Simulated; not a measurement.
**SiH₄ (singlet): the correlation ladder at scale of all distances = 1.475, cc-pVDZ**

How much of the correlation energy of SiH₄ (singlet) does each wave-function method recover here?

Method: cc-pVDZ, core rule «outside noble gas», up to 5 orbitals frozen; program: unnamed code, Gaussian basis.

Plan: UHF; CCSD(T) on RHF; CCSD(T) on UHF; BCCD(T) on RHF; CISD; CCSDT(Q) on RHF; CCSDT(Q) on UHF; CASSCF and MRCISD+Q, 2 electrons in 2 orbitals; CASSCF and NEVPT2, 2 electrons in 2 orbitals; CASSCF and MRCISD+Q, 8 electrons in 8 orbitals; CASSCF and NEVPT4(SD), 8 electrons in 8 orbitals; CASSCF and NEVPT2, 8 electrons in 8 orbitals.

17 further runs of the same task are left out: 1 for a known fault of the program, 12 that didn't finish, 4 set aside as unsound or not needed.

## (1) The geometry

The geometry derives from a PBE0/def2-TZVP stationary point (not a proven minimum). All distances are scaled together.

5 atoms, charge 0, spin multiplicity 1.

Atoms are counted from 1 here; the program's logs count them from 0.

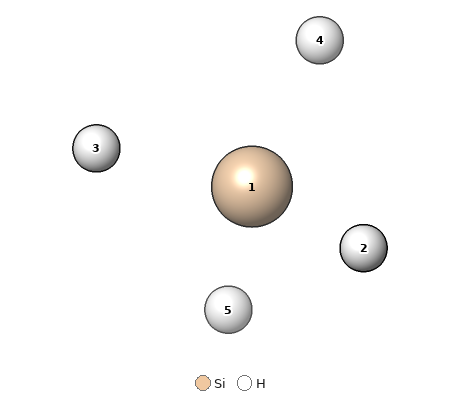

The structure; silicon light orange, hydrogen white; atoms are numbered from 1 in the order of the file.

In the tables R marks a restricted determinant and U an unrestricted one; 'valence' is the active space of 8 electrons in 8 orbitals; 'pair' is the active space of 2 electrons in 2 orbitals; energies count from the table's Hartree-Fock row.

## (2) UHF

Input file in.yaml:

```yaml
crystal:
  periodic: [false, false, false]
  atoms:
    - {symbol: Si, position_ang: [0.000000, 0.000000, 0.000000]}
    - {symbol: H, position_ang: [1.262379, 1.266649, 1.263825]}
    - {symbol: H, position_ang: [-1.267838, -1.260276, 1.264732]}
    - {symbol: H, position_ang: [-1.260727, 1.261914, -1.270195]}
    - {symbol: H, position_ang: [1.266186, -1.268287, -1.258362]}
basis:
  gaussian: {orbitals: cc-pVDZ}
magnetization: {spin_polarized: true, initial_magnetization: 0}
hamiltonian: {xc: hf}
output: {orbitals: {seedname: orbitals}}
```

Launch:

```console
> dft run in.yaml --threads 1 --pin off --events-out ev --progress --plain --max-ram 2393MiB
```

Output:

```text
Functional definition: HF
  name "HF"
  cite "Fock, Z. Phys. 61, 126 (1930) doi:10.1007/BF01340294"
  parent pbe
  exchange = exact_x
  correlation = 0
353 factors; integrals over basis functions are off by at most 1.4e-3 eV
mean field evaluation 1: about -7916.1186 eV, gradient 6.2e0 eV
mean field evaluation 2: about -7916.1254 eV, gradient 6.2e0 eV
mean field evaluation 4: about -7916.6208 eV, gradient 7.3e-1 eV
mean field evaluation 8: about -7916.6299 eV, gradient 1.4e-4 eV
mean field evaluation 16: about -7917.0038 eV, gradient 3.3e-1 eV
mean field evaluation 32: about -7916.9642 eV, gradient 1.3e0 eV
mean field evaluation 64: about -7917.0406 eV, gradient 3.0e-1 eV
mean field evaluation 96: about -7917.0624 eV, gradient 3.5e-2 eV
mean field evaluation 128: about -7916.9101 eV, gradient 1.2e-1 eV
mean field evaluation 160: about -7916.4181 eV, gradient 1.2e0 eV
mean field evaluation 192: about -7910.2222 eV, gradient 1.5e1 eV
mean field evaluation 224: about -7916.9730 eV, gradient 4.4e-2 eV
mean field evaluation 256: about -7916.9734 eV, gradient 6.8e-2 eV
mean field evaluation 288: about -7916.9760 eV, gradient 1.1e-1 eV
mean field evaluation 320: about -7916.9733 eV, gradient 1.1e-1 eV
mean field -7917.06251347 eV, -290.9466809923 hartree, gradient 5.5e-5 eV, S^2 1.089375; 7 other end points of the search recorded, 0 dependent functions left out
reference -7917.06251347 eV, -290.9466809923 hartree; 9, 9 occupied and 29, 29 virtual orbitals, 353 factors
Total energy: -7917.06251347 eV, -290.9466809923 hartree
```

Run time: 1 s. Hardware: 1 thread of Intel Xeon Platinum 8488C, shared host.

From the report: ⟨S²⟩ of the determinant 1.089 (pure singlet: 0.00). The determinant is far from a pure spin state, so its energy mixes those of several spin states (harmless only where they are near-degenerate, as at dissociation).

The unrestricted solution breaks the spin symmetry, so the restricted determinant is unstable here.

## (3) CCSD(T) on RHF

in.yaml, as its differences from that of step 2:

```diff
@@ -10,4 +10,3 @@
   gaussian: {orbitals: cc-pVDZ}
-magnetization: {spin_polarized: true, initial_magnetization: 0}
-hamiltonian: {xc: hf}
-output: {orbitals: {seedname: orbitals}}
+magnetization: {spin_polarized: false}
+correlation: {method: ccsd_t, electrons: outside_noble_gas}
```

Same command.

Output (excerpt; [...] marks lines left out):

```text
Functional definition: HF
  name "HF"
  cite "Fock, Z. Phys. 61, 126 (1930) doi:10.1007/BF01340294"
  parent pbe
[...]
353 factors; integrals over basis functions are off by at most 1.4e-3 eV
[...]
mean field -7916.62986868 eV, -290.9307815897 hartree, gradient 1.6e-6 eV, S^2 0.000000; 0 other end points of the search recorded, 0 dependent functions left out; unrestricted orbitals would lower it
5 core orbitals not correlated: weight in the atoms' cores, before any rotation towards them, 1.000 or more for the frozen orbitals, at most 0.000 for the correlated occupied ones
reference -7916.62986868 eV, -290.9307815897 hartree; 4, 4 occupied and 29, 29 virtual orbitals, 353 factors
second order -3.75522652 eV of doubles, -0.00000000 eV of singles
cycle   1  -4.54427749 eV  change   -7.9e-1 eV  update   1.1e-1
[...]
cycle  11  -5.15750252 eV  change    7.2e-7 eV  update   8.2e-7
perturbative correction -0.23966665 eV, -0.0088075868 hartree
Total energy: -7922.02703785 eV, -291.1291238983 hartree
```

Wall time 0.33 s (1 thread of Intel Xeon Platinum 8488C, shared host).

From the report: correlation -5.3972 eV; T1 0.022; largest double amplitude 0.12.

## (4) CCSD(T) on UHF

in.yaml, as its differences from that of step 3:

```diff
@@ -10,3 +10,3 @@
   gaussian: {orbitals: cc-pVDZ}
-magnetization: {spin_polarized: false}
+magnetization: {spin_polarized: true, initial_magnetization: 0}
 correlation: {method: ccsd_t, electrons: outside_noble_gas}
```

Launched as before.

Output (excerpt; [...] marks lines left out):

```text
Functional definition: HF
  name "HF"
  cite "Fock, Z. Phys. 61, 126 (1930) doi:10.1007/BF01340294"
  parent pbe
[...]
353 factors; integrals over basis functions are off by at most 1.4e-3 eV
[...]
mean field -7917.06251347 eV, -290.9466809923 hartree, gradient 6.7e-6 eV, S^2 1.089370; 11 other end points of the search recorded, 0 dependent functions left out
determinant -7917.06251347 eV, -290.9466809923 hartree, with singles and doubles -7921.67698680 eV, -291.1162597592 hartree
determinant -7917.01518980 eV, -290.9449418796 hartree, with singles and doubles -7921.65694244 eV, -291.1155231429 hartree
determinant -7914.46064929 eV, -290.8510642471 hartree, with singles and doubles -7918.21516123 eV, -290.9890400161 hartree
determinant -7917.06251347 eV, -290.9466809923 hartree, with singles and doubles -7921.71157517 eV, -291.1175308585 hartree
[...]
determinant -7916.97307861 eV, -290.9433943218 hartree, with singles and doubles -7921.72031380 eV, -291.1178519972 hartree
determinant -7916.62986868 eV, -290.9307815897 hartree, with singles and doubles -7921.78761228 eV, -291.1203251709 hartree
5 core orbitals not correlated: weight in the atoms' cores, before any rotation towards them, 1.000 or more for the frozen orbitals, at most 0.000 for the correlated occupied ones
reference -7917.06251347 eV, -290.9466809923 hartree; 4, 4 occupied and 29, 29 virtual orbitals, 353 factors
second order -2.55079344 eV of doubles, -0.00000000 eV of singles
cycle   1  -4.64906513 eV  change   -3.4e-6 eV  update   3.8e-6
[...]
cycle   3  -4.64907580 eV  change   -3.1e-6 eV  update   1.1e-6
perturbative correction -0.25061684 eV, -0.0092099991 hartree
WARN: the results are in doubt because among natural orbitals full CI differs from the method by -0.109 eV
Total energy: -7921.96220611 eV, -291.1267413757 hartree
In doubt: among natural orbitals full CI differs from the method by -0.109 eV
```

Run time: 1.6 s. Hardware: 1 thread of Intel Xeon Platinum 8488C, shared host.

From the report: ⟨S²⟩ of the determinant 1.089 (pure singlet: 0.00); correlation -4.8997 eV; T1 0.136; largest double amplitude 0.12. The determinant is far from a pure spin state, so its energy mixes those of several spin states (harmless only where they are near-degenerate, as at dissociation). The program marks this result as in doubt; its last lines say why.

## (5) BCCD(T) on RHF

in.yaml, as its differences from that of step 4:

```diff
@@ -10,3 +10,3 @@
   gaussian: {orbitals: cc-pVDZ}
-magnetization: {spin_polarized: true, initial_magnetization: 0}
-correlation: {method: ccsd_t, electrons: outside_noble_gas}
+magnetization: {spin_polarized: false}
+correlation: {method: bccd_t, electrons: outside_noble_gas}
```

The command is unchanged.

Output (excerpt; [...] marks lines left out):

```text
Functional definition: HF
  name "HF"
  cite "Fock, Z. Phys. 61, 126 (1930) doi:10.1007/BF01340294"
  parent pbe
[...]
353 factors; integrals over basis functions are off by at most 1.4e-3 eV
[...]
mean field -7916.62986868 eV, -290.9307815897 hartree, gradient 1.6e-6 eV, S^2 0.000000; 0 other end points of the search recorded, 0 dependent functions left out; unrestricted orbitals would lower it
5 core orbitals not correlated: weight in the atoms' cores, before any rotation towards them, 1.000 or more for the frozen orbitals, at most 0.000 for the correlated occupied ones
reference -7916.62986868 eV, -290.9307815897 hartree; 4, 4 occupied and 29, 29 virtual orbitals, 353 factors
second order -3.75522652 eV of doubles, -0.00000000 eV of singles
cycle   1  -4.56705879 eV  change   -8.1e-1 eV  update   1.1e-1
[...]
cycle  10  -5.14227964 eV  change    1.2e-6 eV  update   4.8e-6
perturbative correction -0.25951875 eV, -0.0095371380 hartree
Total energy: -7922.03166707 eV, -291.1292940189 hartree
```

Wall time 0.33 s (1 thread of Intel Xeon Platinum 8488C, shared host).

From the report: correlation -5.4018 eV; largest double amplitude 0.12.

## (6) CISD

in.yaml, as its differences from that of step 5:

```diff
@@ -10,3 +10,2 @@
   gaussian: {orbitals: cc-pVDZ}
-magnetization: {spin_polarized: false}
-correlation: {method: bccd_t, electrons: outside_noble_gas}
+correlation: {active_space: {ras: {orbitals: [4, 0, 29], electrons: 8, max_holes: 2, max_particles: 2}, fixed_orbitals: true}}
```

The command is unchanged.

Output:

```text
Functional definition: HF
  name "HF"
  cite "Fock, Z. Phys. 61, 126 (1930) doi:10.1007/BF01340294"
  parent pbe
  exchange = exact_x
  correlation = 0
353 factors; integrals over basis functions are off by at most 1.4e-3 eV
mean field evaluation 1: about -7916.1208 eV, gradient 8.9e0 eV
mean field evaluation 2: about -7916.1215 eV, gradient 8.9e0 eV
mean field evaluation 4: about -7916.6216 eV, gradient 1.0e0 eV
mean field evaluation 8: about -7916.6299 eV, gradient 1.1e-4 eV
mean field -7916.62986868 eV, -290.9307815897 hartree, gradient 1.6e-6 eV, S^2 0.000000; 0 other end points of the search recorded, 0 dependent functions left out
reference -7916.62986868 eV, -290.9307815897 hartree; 9, 9 occupied and 29, 29 virtual orbitals, 353 factors
state -7921.24805018 eV, -291.1004966295 hartree
Total energy: -7921.24805018 eV, -291.1004966295 hartree
```

It took 0.51 s on 1 thread of Intel Xeon Platinum 8488C, shared host.

From the report: 4,835 determinants.

## (7) CCSDT(Q) on RHF

in.yaml, as its differences from that of step 6:

```diff
@@ -10,2 +10,3 @@
   gaussian: {orbitals: cc-pVDZ}
-correlation: {active_space: {ras: {orbitals: [4, 0, 29], electrons: 8, max_holes: 2, max_particles: 2}, fixed_orbitals: true}}
+magnetization: {spin_polarized: false}
+correlation: {method: ccsdt_q, electrons: outside_noble_gas}
```

Launched as before.

Output (excerpt; [...] marks lines left out):

```text
Functional definition: HF
  name "HF"
  cite "Fock, Z. Phys. 61, 126 (1930) doi:10.1007/BF01340294"
  parent pbe
[...]
685 factors; integrals over basis functions are off by at most 1.8e-7 eV
[...]
mean field -7916.62985663 eV, -290.9307811467 hartree, gradient 1.6e-6 eV, S^2 0.000000; 0 other end points of the search recorded, 0 dependent functions left out; unrestricted orbitals would lower it
5 core orbitals not correlated: weight in the atoms' cores, before any rotation towards them, 1.000 or more for the frozen orbitals, at most 0.000 for the correlated occupied ones
reference -7916.62985663 eV, -290.9307811467 hartree; 4, 4 occupied and 29, 29 virtual orbitals, 685 factors
second order -3.75538120 eV of doubles, -0.00000000 eV of singles
cycle   1  -4.54433155 eV  change   -7.9e-1 eV  update   1.2e-1
[...]
cycle  16  -5.47754633 eV  change   -3.9e-7 eV  update   1.6e-7
perturbative correction -0.01824328 eV, -0.0006704282 hartree
Total energy: -7922.12564624 eV, -291.1327476897 hartree
```

Run time: 1.3 s. Hardware: 1 thread of Intel Xeon Platinum 8488C, shared host.

From the report: correlation -5.4958 eV; T1 0.022; largest double amplitude 0.13.

## (8) CCSDT(Q) on UHF

in.yaml, as its differences from that of step 7:

```diff
@@ -10,3 +10,3 @@
   gaussian: {orbitals: cc-pVDZ}
-magnetization: {spin_polarized: false}
+magnetization: {spin_polarized: true, initial_magnetization: 0}
 correlation: {method: ccsdt_q, electrons: outside_noble_gas}
```

Same command.

Output (excerpt; [...] marks lines left out):

```text
Functional definition: HF
  name "HF"
  cite "Fock, Z. Phys. 61, 126 (1930) doi:10.1007/BF01340294"
  parent pbe
[...]
685 factors; integrals over basis functions are off by at most 1.8e-7 eV
[...]
mean field -7917.06253162 eV, -290.9466816593 hartree, gradient 2.6e-6 eV, S^2 1.089405; 8 other end points of the search recorded, 0 dependent functions left out
determinant -7917.06253162 eV, -290.9466816593 hartree, with singles and doubles -7921.67699988 eV, -291.1162602402 hartree
determinant -7917.01520089 eV, -290.9449422871 hartree, with singles and doubles -7921.65695518 eV, -291.1155236111 hartree
determinant -7914.46071554 eV, -290.8510666819 hartree, with singles and doubles -7918.21525027 eV, -290.9890432885 hartree
determinant -7917.06253162 eV, -290.9466816593 hartree, with singles and doubles -7921.71159641 eV, -291.1175316391 hartree
determinant -7917.01520089 eV, -290.9449422871 hartree, with singles and doubles -7921.70551468 eV, -291.1173081395 hartree
determinant -7916.97308784 eV, -290.9433946612 hartree, with singles and doubles -7921.68905593 eV, -291.1167032917 hartree
determinant -7916.97308784 eV, -290.9433946612 hartree, with singles and doubles -7921.72033638 eV, -291.1178528272 hartree
determinant -7916.62985663 eV, -290.9307811467 hartree, with singles and doubles -7921.78763510 eV, -291.1203260095 hartree
5 core orbitals not correlated: weight in the atoms' cores, before any rotation towards them, 1.000 or more for the frozen orbitals, at most 0.000 for the correlated occupied ones
reference -7917.06253162 eV, -290.9466816593 hartree; 4, 4 occupied and 29, 29 virtual orbitals, 685 factors
second order -2.55084796 eV of doubles, -0.00000000 eV of singles
cycle   1  -3.20347938 eV  change   -6.5e-1 eV  update   1.2e-1
[...]
cycle  24  -5.03712973 eV  change    2.5e-7 eV  update   1.2e-7
perturbative correction -0.02577537 eV, -0.0009472274 hartree
Total energy: -7922.12543672 eV, -291.1327399900 hartree
```

Wall time 9.5 s (1 thread of Intel Xeon Platinum 8488C, shared host).

From the report: ⟨S²⟩ of the determinant 1.089 (pure singlet: 0.00); correlation -5.0629 eV; T1 0.154; largest double amplitude 0.15. The determinant is far from a pure spin state, so its energy mixes those of several spin states (harmless only where they are near-degenerate, as at dissociation).

## (9) CASSCF and MRCISD+Q, 2 electrons in 2 orbitals

in.yaml, as its differences from that of step 8:

```diff
@@ -10,3 +10,2 @@
   gaussian: {orbitals: cc-pVDZ}
-magnetization: {spin_polarized: true, initial_magnetization: 0}
-correlation: {method: ccsdt_q, electrons: outside_noble_gas}
+correlation: {method: fic_mrcisd_q, electrons: outside_noble_gas, active_space: {window: {electrons: 2, orbitals: 2}}}
```

Launched as before.

Output (excerpt; [...] marks lines left out):

```text
Functional definition: HF
  name "HF"
  cite "Fock, Z. Phys. 61, 126 (1930) doi:10.1007/BF01340294"
  parent pbe
[...]
353 factors; integrals over basis functions are off by at most 1.4e-3 eV
[...]
mean field -7916.62986868 eV, -290.9307815897 hartree, gradient 1.6e-6 eV, S^2 0.000000; 0 other end points of the search recorded, 0 dependent functions left out; unrestricted orbitals would lower it
reference -7916.62986868 eV, -290.9307815897 hartree; 9, 9 occupied and 29, 29 virtual orbitals, 353 factors
state -7917.54702023 eV, -290.9644862874 hartree
contracted CI cycle   1: correlation 0.00000000 eV, 0.0000000000 hartree, residual 1.24e1 eV
contracted CI cycle   2: correlation -3.64263932 eV, -0.1338645260 hartree, residual 2.95e0 eV
contracted CI cycle   3: correlation -3.92820790 eV, -0.1443589778 hartree, residual 1.09e0 eV
contracted CI cycle   4: correlation -3.95826711 eV, -0.1454636331 hartree, residual 3.15e-1 eV
contracted CI cycle   5: correlation -3.96079233 eV, -0.1455564333 hartree, residual 1.05e-1 eV
contracted CI cycle   6: correlation -3.96115072 eV, -0.1455696040 hartree, residual 5.60e-2 eV
contracted CI cycle   7: correlation -3.96123594 eV, -0.1455727359 hartree, residual 2.51e-2 eV
contracted CI cycle   8: correlation -3.96125311 eV, -0.1455733666 hartree, residual 1.02e-2 eV
contracted CI cycle   9: correlation -3.96125561 eV, -0.1455734585 hartree, residual 4.16e-3 eV
contracted CI cycle  10: correlation -3.96125605 eV, -0.1455734749 hartree, residual 1.45e-3 eV
contracted CI cycle  11: correlation -3.96125611 eV, -0.1455734771 hartree, residual 4.75e-4 eV
state -7917.54702023 eV, -290.9644862874 hartree; corrected -7922.13077704 eV, -291.1329362433 hartree
Total energy: -7922.13077704 eV, -291.1329362433 hartree
```

Run time: 0.66 s. Hardware: 1 thread of Intel Xeon Platinum 8488C, shared host.

From the report: 4 determinants; active occupations 1.88, 0.12.

## (10) CASSCF and NEVPT2, 2 electrons in 2 orbitals

in.yaml, as its differences from that of step 9:

```diff
@@ -10,2 +10,2 @@
   gaussian: {orbitals: cc-pVDZ}
-correlation: {method: fic_mrcisd_q, electrons: outside_noble_gas, active_space: {window: {electrons: 2, orbitals: 2}}}
+correlation: {method: sc_nevpt2, electrons: outside_noble_gas, active_space: {window: {electrons: 2, orbitals: 2}}}
```

Launched as before.

Output:

```text
Functional definition: HF
  name "HF"
  cite "Fock, Z. Phys. 61, 126 (1930) doi:10.1007/BF01340294"
  parent pbe
  exchange = exact_x
  correlation = 0
353 factors; integrals over basis functions are off by at most 1.4e-3 eV
mean field evaluation 1: about -7916.1208 eV, gradient 8.9e0 eV
mean field evaluation 2: about -7916.1215 eV, gradient 8.9e0 eV
mean field evaluation 4: about -7916.6216 eV, gradient 1.0e0 eV
mean field evaluation 8: about -7916.6299 eV, gradient 1.1e-4 eV
mean field -7916.62986868 eV, -290.9307815897 hartree, gradient 1.6e-6 eV, S^2 0.000000; 0 other end points of the search recorded, 0 dependent functions left out; unrestricted orbitals would lower it
reference -7916.62986868 eV, -290.9307815897 hartree; 9, 9 occupied and 29, 29 virtual orbitals, 353 factors
state -7917.54702023 eV, -290.9644862874 hartree
state -7917.54702023 eV, -290.9644862874 hartree; corrected -7920.59338371 eV, -291.0764380805 hartree
Total energy: -7920.59338371 eV, -291.0764380805 hartree
```

Wall time 1.2 s (1 thread of Intel Xeon Platinum 8488C, shared host).

From the report: 4 determinants; active occupations 1.88, 0.12.

## (11) CASSCF and MRCISD+Q, 8 electrons in 8 orbitals

in.yaml, as its differences from that of step 10:

```diff
@@ -10,2 +10,2 @@
   gaussian: {orbitals: cc-pVDZ}
-correlation: {method: sc_nevpt2, electrons: outside_noble_gas, active_space: {window: {electrons: 2, orbitals: 2}}}
+correlation: {method: fic_mrcisd_q, electrons: outside_noble_gas, active_space: {window: {electrons: 8, orbitals: 8}, shells: [{species: H, l: s, shell: 1}, {species: Si, l: s, shell: 3}, {species: Si, l: p, shell: 3}]}}
```

Launched as before.

Output (excerpt; [...] marks lines left out):

```text
Functional definition: HF
  name "HF"
  cite "Fock, Z. Phys. 61, 126 (1930) doi:10.1007/BF01340294"
  parent pbe
[...]
685 factors; integrals over basis functions are off by at most 1.8e-7 eV
[...]
mean field -7916.62985663 eV, -290.9307811467 hartree, gradient 1.6e-6 eV, S^2 0.000000; 0 other end points of the search recorded, 0 dependent functions left out; unrestricted orbitals would lower it
reference -7916.62985663 eV, -290.9307811467 hartree; 9, 9 occupied and 29, 29 virtual orbitals, 685 factors
state -7920.41009855 eV, -291.0697024748 hartree
contracted CI cycle   1: correlation 0.00000000 eV, 0.0000000000 hartree, residual 8.85e0 eV
contracted CI cycle   2: correlation -1.55745312 eV, -0.0572353466 hartree, residual 1.87e0 eV
contracted CI cycle   3: correlation -1.63136885 eV, -0.0599516996 hartree, residual 4.14e-1 eV
contracted CI cycle   4: correlation -1.63456788 eV, -0.0600692618 hartree, residual 8.92e-2 eV
contracted CI cycle   5: correlation -1.63471512 eV, -0.0600746725 hartree, residual 2.04e-2 eV
contracted CI cycle   6: correlation -1.63472299 eV, -0.0600749618 hartree, residual 4.94e-3 eV
contracted CI cycle   7: correlation -1.63472344 eV, -0.0600749784 hartree, residual 1.10e-3 eV
state -7920.41009855 eV, -291.0697024748 hartree; corrected -7922.11208121 eV, -291.1322491840 hartree
Total energy: -7922.11208121 eV, -291.1322491840 hartree
Checks for a lower state left out: starts, orbital_swaps
```

It took 3.6 s on 1 thread of Intel Xeon Platinum 8488C, shared host.

From the report: 1,284 determinants; active occupations 1.95, 1.86, 1.86, 1.86, 0.22, 0.09, 0.09, 0.09.

[end of part 1 of 2]
